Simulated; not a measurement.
# BSiNH (doublet): PBE, r2SCAN, PBE0, B3LYP, CAM-B3LYP over vertical spin and charge gaps and displaced geometries, cc-pVDZ

How well do these functionals follow the top wave-function level for BSiNH (doublet) over vertical spin and charge gaps and displaced geometries?

Program: an electronic-structure code, Gaussian basis. Level of theory: cc-pVDZ, all electrons in the functionals. These are calculated values, not measurements.

Plan: PBE, r2SCAN, PBE0, B3LYP, CAM-B3LYP, at charge 0, doublet; charge 0, quartet; charge 1, singlet; charge 1, triplet; displaced geometry v1; displaced geometry v2 (not every functional at every point).

20 further runs of the same task are left out: 9 that didn't finish, 11 set aside as unsound or not needed.

## Step 1: What is computed

The geometry is a PBE0/def2-TZVP stationary point (not a proven minimum).

4 atoms, charge 0, spin multiplicity 2.

Atoms are counted from 1 here; the program's logs count them from 0.

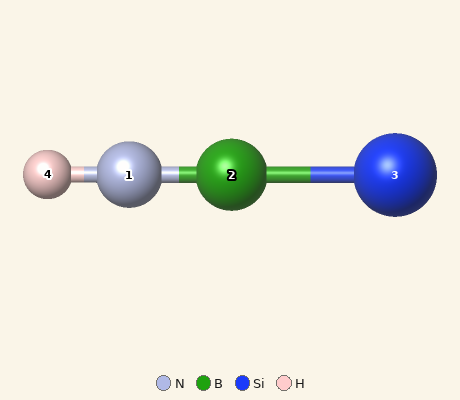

The structure; nitrogen light blue, boron green, silicon blue, hydrogen pink; atoms are numbered from 1 in the order of the file.

No dispersion term is added. B3LYP takes the VWN-RPA correlation.

The geometry shown and the zero of energy belong to the point charge 0, doublet. The yardstick, UCCSDT(Q), and other wave-function levels (R restricted, U unrestricted, valence and pair active spaces) come from earlier runs.

## Step 2: PBE, charge 0, doublet

Input file in.yaml:

```yaml
crystal:
  periodic: [false, false, false]
  atoms:
    - {symbol: N, position_ang: [0.000000, 0.000000, 0.872300]}
    - {symbol: B, position_ang: [0.000000, 0.000000, -0.373400]}
    - {symbol: Si, position_ang: [0.000000, 0.000000, -2.364200]}
    - {symbol: H, position_ang: [0.000000, 0.000000, 1.865300]}
basis:
  gaussian: {orbitals: cc-pVDZ}
magnetization: {spin_polarized: true, initial_magnetization: 1}
hamiltonian: {xc: {name: PBE}}
output: {orbitals: {seedname: orbitals}}
```

The run is started by

```
dft run in.yaml --threads 1 --pin off --events-out ev --progress --plain --max-ram 2393MiB
```

The program printed, cut to the lines that bear on the results:

```text
Functional definition: PBE
  name "PBE"
  cite "Perdew, Burke & Ernzerhof, Phys. Rev. Lett. 77, 3865 (1996) doi:10.1103/PhysRevLett.77.3865"
  parent pbe
[...]
648 factors; their error is unknown
[...]
mean field -10050.93401492 eV, -369.3650122805 hartree, gradient 2.7e-5 eV, S^2 0.754253; 4 other end points of the search recorded, 0 dependent functions left out
reference -10050.93404434 eV, -369.3650133619 hartree; 14, 13 occupied and 37, 38 virtual orbitals, 648 factors
Total energy: -10050.93404434 eV, -369.3650133619 hartree
```

It took 7.5 s on 1 thread of Intel Xeon at 2.50GHz, shared host.

From the report: ⟨S²⟩ of the determinant 0.754 (pure doublet: 0.75).

## Step 3: PBE, charge 0, quartet

Changes to in.yaml since step 2:

```diff
@@ -9,3 +9,3 @@
   gaussian: {orbitals: cc-pVDZ}
-magnetization: {spin_polarized: true, initial_magnetization: 1}
+magnetization: {spin_polarized: true, initial_magnetization: 3}
 hamiltonian: {xc: {name: PBE}}
```

Launched as before.

The program printed, cut to the lines that bear on the results:

```text
Functional definition: PBE
  name "PBE"
  cite "Perdew, Burke & Ernzerhof, Phys. Rev. Lett. 77, 3865 (1996) doi:10.1103/PhysRevLett.77.3865"
  parent pbe
[...]
648 factors; their error is unknown
[...]
mean field -10049.52817508 eV, -369.3133486195 hartree, gradient 1.9e-5 eV, S^2 3.750780; 3 other end points of the search recorded, 0 dependent functions left out
reference -10049.52820452 eV, -369.3133497011 hartree; 15, 12 occupied and 36, 39 virtual orbitals, 648 factors
Total energy: -10049.52820452 eV, -369.3133497011 hartree
```

Run time: 6 s. Hardware: 1 thread of Intel Xeon at 2.50GHz, shared host.

From the report: ⟨S²⟩ of the determinant 3.751 (pure quartet: 3.75).

From charge 0, doublet: +135.6 kJ/mol.

## Step 4: PBE, charge 1, singlet

Changes to in.yaml since step 3:

```diff
@@ -9,3 +9,4 @@
   gaussian: {orbitals: cc-pVDZ}
-magnetization: {spin_polarized: true, initial_magnetization: 3}
+total_charge: 1
+magnetization: {spin_polarized: true, initial_magnetization: 0}
 hamiltonian: {xc: {name: PBE}}
```

Same command.

The program printed, cut to the lines that bear on the results:

```text
Functional definition: PBE
  name "PBE"
  cite "Perdew, Burke & Ernzerhof, Phys. Rev. Lett. 77, 3865 (1996) doi:10.1103/PhysRevLett.77.3865"
  parent pbe
[...]
648 factors; their error is unknown
[...]
mean field -10043.22306159 eV, -369.0816399724 hartree, gradient 5.0e-5 eV, S^2 0.000000; 1 other end points of the search recorded, 0 dependent functions left out
reference -10043.22309109 eV, -369.0816410565 hartree; 13, 13 occupied and 38, 38 virtual orbitals, 648 factors
Total energy: -10043.22309109 eV, -369.0816410565 hartree
```

Run time: 3.1 s. Hardware: 1 thread of Intel Xeon at 2.50GHz, shared host.

From the report: ⟨S²⟩ of the determinant 0.000 (pure singlet: 0.00).

From charge 0, doublet: +744.0 kJ/mol.

## Step 5: PBE, charge 1, triplet

Changes to in.yaml since step 4:

```diff
@@ -10,3 +10,3 @@
 total_charge: 1
-magnetization: {spin_polarized: true, initial_magnetization: 0}
+magnetization: {spin_polarized: true, initial_magnetization: 2}
 hamiltonian: {xc: {name: PBE}}
```

The command is unchanged.

The program printed, cut to the lines that bear on the results:

```text
Functional definition: PBE
  name "PBE"
  cite "Perdew, Burke & Ernzerhof, Phys. Rev. Lett. 77, 3865 (1996) doi:10.1103/PhysRevLett.77.3865"
  parent pbe
[...]
648 factors; their error is unknown
[...]
mean field -10041.33860497 eV, -369.0123874687 hartree, gradient 1.5e-5 eV, S^2 2.020613; 13 other end points of the search recorded, 0 dependent functions left out
reference -10041.33863641 eV, -369.0123886241 hartree; 14, 12 occupied and 37, 39 virtual orbitals, 648 factors
Total energy: -10041.33863641 eV, -369.0123886241 hartree
```

It took 15 s on 1 thread of Intel Xeon at 2.50GHz, shared host.

From the report: ⟨S²⟩ of the determinant 2.021 (pure triplet: 2.00).

From charge 0, doublet: +925.8 kJ/mol.

## Step 6: PBE, displaced geometry v1

Input file in.yaml:

```yaml
crystal:
  periodic: [false, false, false]
  atoms:
    - {symbol: N, position_ang: [0.002337, -0.001845, 0.894521]}
    - {symbol: B, position_ang: [0.001504, -0.017987, -0.362332]}
    - {symbol: Si, position_ang: [0.049468, 0.041323, -2.395745]}
    - {symbol: H, position_ang: [-0.053309, -0.021491, 1.863557]}
basis:
  gaussian: {orbitals: cc-pVDZ}
magnetization: {spin_polarized: true, initial_magnetization: 1}
hamiltonian: {xc: {name: PBE}}
output: {orbitals: {seedname: orbitals}}
```

Launched as before.

The program printed, cut to the lines that bear on the results:

```text
Functional definition: PBE
  name "PBE"
  cite "Perdew, Burke & Ernzerhof, Phys. Rev. Lett. 77, 3865 (1996) doi:10.1103/PhysRevLett.77.3865"
  parent pbe
[...]
648 factors; their error is unknown
[...]
mean field -10050.91000215 eV, -369.3641298275 hartree, gradient 8.0e-6 eV, S^2 0.754294; 5 other end points of the search recorded, 0 dependent functions left out
reference -10050.91003120 eV, -369.3641308952 hartree; 14, 13 occupied and 37, 38 virtual orbitals, 648 factors
Total energy: -10050.91003120 eV, -369.3641308952 hartree
```

Run time: 25 s. Hardware: 1 thread of Intel Xeon at 2.50GHz, shared host.

From the report: ⟨S²⟩ of the determinant 0.754 (pure doublet: 0.75).

From charge 0, doublet: +2.3 kJ/mol.

## Step 7: PBE, displaced geometry v2

Input file in.yaml:

```yaml
crystal:
  periodic: [false, false, false]
  atoms:
    - {symbol: N, position_ang: [0.064568, 0.023749, 0.863141]}
    - {symbol: B, position_ang: [-0.100306, 0.032123, -0.370965]}
    - {symbol: Si, position_ang: [-0.023685, -0.000301, -2.369945]}
    - {symbol: H, position_ang: [0.059423, -0.055571, 1.877769]}
basis:
  gaussian: {orbitals: cc-pVDZ}
magnetization: {spin_polarized: true, initial_magnetization: 1}
hamiltonian: {xc: {name: PBE}}
output: {orbitals: {seedname: orbitals}}
```

Launched as before.

The program printed, cut to the lines that bear on the results:

```text
Functional definition: PBE
  name "PBE"
  cite "Perdew, Burke & Ernzerhof, Phys. Rev. Lett. 77, 3865 (1996) doi:10.1103/PhysRevLett.77.3865"
  parent pbe
[...]
648 factors; their error is unknown
[...]
mean field -10050.92274698 eV, -369.3645981913 hartree, gradient 8.2e-6 eV, S^2 0.754265; 5 other end points of the search recorded, 0 dependent functions left out
reference -10050.92277600 eV, -369.3645992578 hartree; 14, 13 occupied and 37, 38 virtual orbitals, 648 factors
Total energy: -10050.92277600 eV, -369.3645992578 hartree
```

It took 11 s on 1 thread of Intel Xeon at 2.50GHz, shared host.

From the report: ⟨S²⟩ of the determinant 0.754 (pure doublet: 0.75).

From charge 0, doublet: +1.1 kJ/mol.

## Step 8: r2SCAN, charge 0, doublet

Input file in.yaml:

```yaml
crystal:
  periodic: [false, false, false]
  atoms:
    - {symbol: N, position_ang: [0.000000, 0.000000, 0.872300]}
    - {symbol: B, position_ang: [0.000000, 0.000000, -0.373400]}
    - {symbol: Si, position_ang: [0.000000, 0.000000, -2.364200]}
    - {symbol: H, position_ang: [0.000000, 0.000000, 1.865300]}
basis:
  gaussian: {orbitals: cc-pVDZ}
magnetization: {spin_polarized: true, initial_magnetization: 1}
hamiltonian: {xc: {name: r2SCAN}}
output: {forces: true}
```

Launched as before.

The program printed:

```text
Functional definition: r2SCAN
  name "r2SCAN"
  cite "Furness, Kaplan, Ning, Perdew & Sun, J. Phys. Chem. Lett. 11, 8208 (2020) doi:10.1021/acs.jpclett.0c02405"
  cite "Furness, Kaplan, Ning, Perdew & Sun, J. Phys. Chem. Lett. 11, 9248 (2020) doi:10.1021/acs.jpclett.0c03077"
  parent r2scan
  parameter k0 = 0.174
  parameter k1 = 0.065
  parameter a1 = 4.9479
  exchange = r2scan_x(k0 = k0, k1 = k1, a1 = a1)
  correlation = r2scan_c
648 factors; their error is unknown
mean field evaluation 1: about -10046.5796 eV, gradient 4.3e1 eV
mean field evaluation 2: about -9943.7866 eV, gradient 1.0e2 eV
mean field evaluation 4: about -10055.0530 eV, gradient 8.6e0 eV
mean field evaluation 8: about -10055.6998 eV, gradient 1.5e-1 eV
mean field evaluation 16: about -10055.6827 eV, gradient 1.4e-3 eV
mean field evaluation 32: about -10055.6827 eV, gradient 3.9e-3 eV
mean field -10055.68272564 eV, -369.5395241808 hartree, gradient 6.9e-6 eV, S^2 0.758393; 4 other end points of the search recorded, 0 dependent functions left out
the calculation of the forces begins
reference -10055.68273518 eV, -369.5395245313 hartree; 14, 13 occupied and 37, 38 virtual orbitals, 648 factors
Total energy: -10055.68273518 eV, -369.5395245313 hartree
Atom 0 at     0.000000     0.000000     0.872300 Å, force     0.000000     0.000000     0.651793 eV/Å
Atom 1 at     0.000000     0.000000    -0.373400 Å, force    -0.000000    -0.000000    -1.003218 eV/Å
Atom 2 at     0.000000     0.000000    -2.364200 Å, force     0.000000     0.000000    -0.038651 eV/Å
Atom 3 at     0.000000     0.000000     1.865300 Å, force    -0.000000    -0.000000     0.390075 eV/Å
Dipole moment:    -0.000000     0.000000     0.204351 e Å
```

Run time: 14 s. Hardware: 1 thread of Intel Xeon at 2.50GHz, shared host.

From the report: ⟨S²⟩ of the determinant 0.758 (pure doublet: 0.75).

## Step 9: r2SCAN, charge 0, quartet

Changes to in.yaml since step 8:

```diff
@@ -9,4 +9,3 @@
   gaussian: {orbitals: cc-pVDZ}
-magnetization: {spin_polarized: true, initial_magnetization: 1}
+magnetization: {spin_polarized: true, initial_magnetization: 3}
 hamiltonian: {xc: {name: r2SCAN}}
-output: {forces: true}
```

The command is unchanged.

The program printed, cut to the lines that bear on the results:

```text
Functional definition: r2SCAN
  name "r2SCAN"
  cite "Furness, Kaplan, Ning, Perdew & Sun, J. Phys. Chem. Lett. 11, 8208 (2020) doi:10.1021/acs.jpclett.0c02405"
  cite "Furness, Kaplan, Ning, Perdew & Sun, J. Phys. Chem. Lett. 11, 9248 (2020) doi:10.1021/acs.jpclett.0c03077"
  parent r2scan
[...]
648 factors; their error is unknown
[...]
mean field -10054.50081497 eV, -369.4960897647 hartree, gradient 2.6e-5 eV, S^2 3.752140; 0 other end points of the search recorded, 0 dependent functions left out
reference -10054.50082468 eV, -369.4960901214 hartree; 15, 12 occupied and 36, 39 virtual orbitals, 648 factors
Total energy: -10054.50082468 eV, -369.4960901214 hartree
```

Wall time 5.5 s (1 thread of Intel Xeon at 2.50GHz, shared host).

From the report: ⟨S²⟩ of the determinant 3.752 (pure quartet: 3.75).

From charge 0, doublet: +114.0 kJ/mol.

## Step 10: r2SCAN, charge 1, singlet

Changes to in.yaml since step 9:

```diff
@@ -9,3 +9,4 @@
   gaussian: {orbitals: cc-pVDZ}
-magnetization: {spin_polarized: true, initial_magnetization: 3}
+total_charge: 1
+magnetization: {spin_polarized: true, initial_magnetization: 0}
 hamiltonian: {xc: {name: r2SCAN}}
```

The command is unchanged.

The program printed, cut to the lines that bear on the results:

```text
Functional definition: r2SCAN
  name "r2SCAN"
  cite "Furness, Kaplan, Ning, Perdew & Sun, J. Phys. Chem. Lett. 11, 8208 (2020) doi:10.1021/acs.jpclett.0c02405"
  cite "Furness, Kaplan, Ning, Perdew & Sun, J. Phys. Chem. Lett. 11, 9248 (2020) doi:10.1021/acs.jpclett.0c03077"
  parent r2scan
[...]
648 factors; their error is unknown
[...]
mean field -10047.72820325 eV, -369.2472008747 hartree, gradient 5.1e-6 eV, S^2 0.000000; 2 other end points of the search recorded, 0 dependent functions left out
reference -10047.72821322 eV, -369.2472012412 hartree; 13, 13 occupied and 38, 38 virtual orbitals, 648 factors
Total energy: -10047.72821322 eV, -369.2472012412 hartree
```

It took 7.5 s on 1 thread of Intel Xeon at 2.50GHz, shared host.

From the report: ⟨S²⟩ of the determinant 0.000 (pure singlet: 0.00).

From charge 0, doublet: +767.5 kJ/mol.

## Step 11: r2SCAN, charge 1, triplet

Changes to in.yaml since step 10:

```diff
@@ -10,3 +10,3 @@
 total_charge: 1
-magnetization: {spin_polarized: true, initial_magnetization: 0}
+magnetization: {spin_polarized: true, initial_magnetization: 2}
 hamiltonian: {xc: {name: r2SCAN}}
```

The command is unchanged.

The program printed, cut to the lines that bear on the results:

```text
Functional definition: r2SCAN
  name "r2SCAN"
  cite "Furness, Kaplan, Ning, Perdew & Sun, J. Phys. Chem. Lett. 11, 8208 (2020) doi:10.1021/acs.jpclett.0c02405"
  cite "Furness, Kaplan, Ning, Perdew & Sun, J. Phys. Chem. Lett. 11, 9248 (2020) doi:10.1021/acs.jpclett.0c03077"
  parent r2scan
[...]
648 factors; their error is unknown
[...]
mean field -10046.07456089 eV, -369.1864306388 hartree, gradient 5.0e-5 eV, S^2 2.035293; 13 other end points of the search recorded, 0 dependent functions left out
reference -10046.07457134 eV, -369.1864310229 hartree; 14, 12 occupied and 37, 39 virtual orbitals, 648 factors
Total energy: -10046.07457134 eV, -369.1864310229 hartree
```

Run time: 26 s. Hardware: 1 thread of Intel Xeon at 2.50GHz, shared host.

From the report: ⟨S²⟩ of the determinant 2.035 (pure triplet: 2.00).

From charge 0, doublet: +927.0 kJ/mol.

## Step 12: r2SCAN, displaced geometry v1

Input file in.yaml:

```yaml
crystal:
  periodic: [false, false, false]
  atoms:
    - {symbol: N, position_ang: [0.002337, -0.001845, 0.894521]}
    - {symbol: B, position_ang: [0.001504, -0.017987, -0.362332]}
    - {symbol: Si, position_ang: [0.049468, 0.041323, -2.395745]}
    - {symbol: H, position_ang: [-0.053309, -0.021491, 1.863557]}
basis:
  gaussian: {orbitals: cc-pVDZ}
magnetization: {spin_polarized: true, initial_magnetization: 1}
hamiltonian: {xc: {name: r2SCAN}}
output: {forces: true}
```

Same command.

The program printed:

```text
Functional definition: r2SCAN
  name "r2SCAN"
  cite "Furness, Kaplan, Ning, Perdew & Sun, J. Phys. Chem. Lett. 11, 8208 (2020) doi:10.1021/acs.jpclett.0c02405"
  cite "Furness, Kaplan, Ning, Perdew & Sun, J. Phys. Chem. Lett. 11, 9248 (2020) doi:10.1021/acs.jpclett.0c03077"
  parent r2scan
  parameter k0 = 0.174
  parameter k1 = 0.065
  parameter a1 = 4.9479
  exchange = r2scan_x(k0 = k0, k1 = k1, a1 = a1)
  correlation = r2scan_c
648 factors; their error is unknown
mean field evaluation 1: about -10046.3413 eV, gradient 4.4e1 eV
mean field evaluation 2: about -9940.3337 eV, gradient 1.0e2 eV
mean field evaluation 4: about -10055.0123 eV, gradient 8.1e0 eV
mean field evaluation 8: about -10055.6717 eV, gradient 7.9e-2 eV
mean field evaluation 16: about -10055.6541 eV, gradient 2.5e-3 eV
mean field evaluation 32: about -10055.6543 eV, gradient 1.6e-3 eV
mean field evaluation 64: about -10055.6536 eV, gradient 6.5e-2 eV
mean field evaluation 96: about -10055.6502 eV, gradient 5.0e-1 eV
mean field -10055.65432976 eV, -369.5384806514 hartree, gradient 1.1e-10 eV, S^2 0.758427; 5 other end points of the search recorded, 0 dependent functions left out
the calculation of the forces begins
reference -10055.65433932 eV, -369.5384810026 hartree; 14, 13 occupied and 37, 38 virtual orbitals, 648 factors
Total energy: -10055.65433932 eV, -369.5384810026 hartree
Atom 0 at     0.002337    -0.001845     0.894521 Å, force     0.059963    -0.002379    -1.588036 eV/Å
Atom 1 at     0.001504    -0.017987    -0.362332 Å, force     0.044502     0.058719    -0.582190 eV/Å
Atom 2 at     0.049468     0.041323    -2.395745 Å, force    -0.021041    -0.029909     0.513123 eV/Å
Atom 3 at    -0.053309    -0.021491     1.863557 Å, force    -0.083424    -0.026432     1.657103 eV/Å
Dipole moment:    -0.016888    -0.008580     0.153918 e Å
```

It took 60 s on 1 thread of Intel Xeon at 2.50GHz, shared host.

From the report: ⟨S²⟩ of the determinant 0.758 (pure doublet: 0.75).

From charge 0, doublet: +2.7 kJ/mol.

## Step 13: r2SCAN, displaced geometry v2

Input file in.yaml:

```yaml
crystal:
  periodic: [false, false, false]
  atoms:
    - {symbol: N, position_ang: [0.064568, 0.023749, 0.863141]}
    - {symbol: B, position_ang: [-0.100306, 0.032123, -0.370965]}
    - {symbol: Si, position_ang: [-0.023685, -0.000301, -2.369945]}
    - {symbol: H, position_ang: [0.059423, -0.055571, 1.877769]}
basis:
  gaussian: {orbitals: cc-pVDZ}
magnetization: {spin_polarized: true, initial_magnetization: 1}
hamiltonian: {xc: {name: r2SCAN}}
output: {forces: true}
```

The command is unchanged.

The program printed:

```text
Functional definition: r2SCAN
  name "r2SCAN"
  cite "Furness, Kaplan, Ning, Perdew & Sun, J. Phys. Chem. Lett. 11, 8208 (2020) doi:10.1021/acs.jpclett.0c02405"
  cite "Furness, Kaplan, Ning, Perdew & Sun, J. Phys. Chem. Lett. 11, 9248 (2020) doi:10.1021/acs.jpclett.0c03077"
  parent r2scan
  parameter k0 = 0.174
  parameter k1 = 0.065
  parameter a1 = 4.9479
  exchange = r2scan_x(k0 = k0, k1 = k1, a1 = a1)
  correlation = r2scan_c
648 factors; their error is unknown
mean field evaluation 1: about -10046.5947 eV, gradient 4.3e1 eV
mean field evaluation 2: about -9942.7721 eV, gradient 1.0e2 eV
mean field evaluation 4: about -10055.0030 eV, gradient 8.8e0 eV
mean field evaluation 8: about -10055.6808 eV, gradient 1.7e-1 eV
mean field evaluation 16: about -10055.6627 eV, gradient 5.2e-3 eV
mean field evaluation 32: about -10055.6626 eV, gradient 6.2e-3 eV
mean field evaluation 64: about -10055.6578 eV, gradient 5.8e-1 eV
mean field -10055.66273256 eV, -369.5387894487 hartree, gradient 7.1e-9 eV, S^2 0.758393; 5 other end points of the search recorded, 0 dependent functions left out
the calculation of the forces begins
reference -10055.66274210 eV, -369.5387897991 hartree; 14, 13 occupied and 37, 38 virtual orbitals, 648 factors
Total energy: -10055.66274210 eV, -369.5387897991 hartree
Atom 0 at     0.064568     0.023749     0.863141 Å, force    -0.009889    -0.067317     2.006968 eV/Å
Atom 1 at    -0.100306     0.032123    -0.370965 Å, force     0.039517     0.003329    -1.307708 eV/Å
Atom 2 at    -0.023685    -0.000301    -2.369945 Å, force    -0.068305     0.002602     0.094950 eV/Å
Atom 3 at     0.059423    -0.055571     1.877769 Å, force     0.038678     0.061386    -0.794209 eV/Å
Dipole moment:    -0.023145    -0.020418     0.204487 e Å
```

It took 43 s on 1 thread of Intel Xeon at 2.50GHz, shared host.

From the report: ⟨S²⟩ of the determinant 0.758 (pure doublet: 0.75).

From charge 0, doublet: +1.9 kJ/mol.

## Step 14: PBE0, charge 0, doublet

Input file in.yaml:

```yaml
crystal:
  periodic: [false, false, false]
  atoms:
    - {symbol: N, position_ang: [0.000000, 0.000000, 0.872300]}
    - {symbol: B, position_ang: [0.000000, 0.000000, -0.373400]}
    - {symbol: Si, position_ang: [0.000000, 0.000000, -2.364200]}
    - {symbol: H, position_ang: [0.000000, 0.000000, 1.865300]}
basis:
  gaussian: {orbitals: cc-pVDZ}
magnetization: {spin_polarized: true, initial_magnetization: 1}
hamiltonian: {xc: {name: PBE0}}
output: {forces: true, orbitals: {seedname: orbitals}}
```

Launched as before.

The program printed:

```text
Functional definition: PBE0
  name "PBE0"
  cite "Adamo & Barone, J. Chem. Phys. 110, 6158 (1999) doi:10.1063/1.478522"
  cite "Perdew, Burke & Ernzerhof, Phys. Rev. Lett. 77, 3865 (1996) doi:10.1103/PhysRevLett.77.3865"
  parent pbe
  parameter a = 0.25
  parameter kappa = 0.804
  parameter beta = 0.06672455060314922
  exchange = (1 - a)*pbe_x(kappa = kappa, mu = beta*pi^2/3) + a*exact_x
  correlation = pbe_c(beta = beta)
498 factors; integrals over basis functions are off by at most 1.2e-3 eV
mean field evaluation 1: about -10043.8096 eV, gradient 4.0e1 eV
mean field evaluation 2: about -9961.6607 eV, gradient 9.6e1 eV
mean field evaluation 4: about -10051.5802 eV, gradient 2.9e0 eV
mean field evaluation 8: about -10051.7398 eV, gradient 4.0e-1 eV
mean field evaluation 16: about -10051.7410 eV, gradient 4.6e-4 eV
mean field -10051.74101546 eV, -369.3946690032 hartree, gradient 2.6e-5 eV, S^2 0.756243; 1 other end points of the search recorded, 0 dependent functions left out
the calculation of the forces begins
reference -10051.74103721 eV, -369.3946698025 hartree; 14, 13 occupied and 37, 38 virtual orbitals, 498 factors
Total energy: -10051.74103721 eV, -369.3946698025 hartree
Atom 0 at     0.000000     0.000000     0.872300 Å, force    -0.000000    -0.000000     0.273561 eV/Å
Atom 1 at     0.000000     0.000000    -0.373400 Å, force    -0.000000     0.000000    -0.439546 eV/Å
Atom 2 at     0.000000     0.000000    -2.364200 Å, force     0.000000    -0.000000    -0.144470 eV/Å
Atom 3 at     0.000000     0.000000     1.865300 Å, force     0.000000     0.000000     0.310455 eV/Å
Dipole moment:    -0.000000     0.000000     0.168146 e Å
```

Wall time 6.5 s (1 thread of Intel Xeon at 2.50GHz, shared host).

From the report: ⟨S²⟩ of the determinant 0.756 (pure doublet: 0.75).

[end of part 1 of 3]
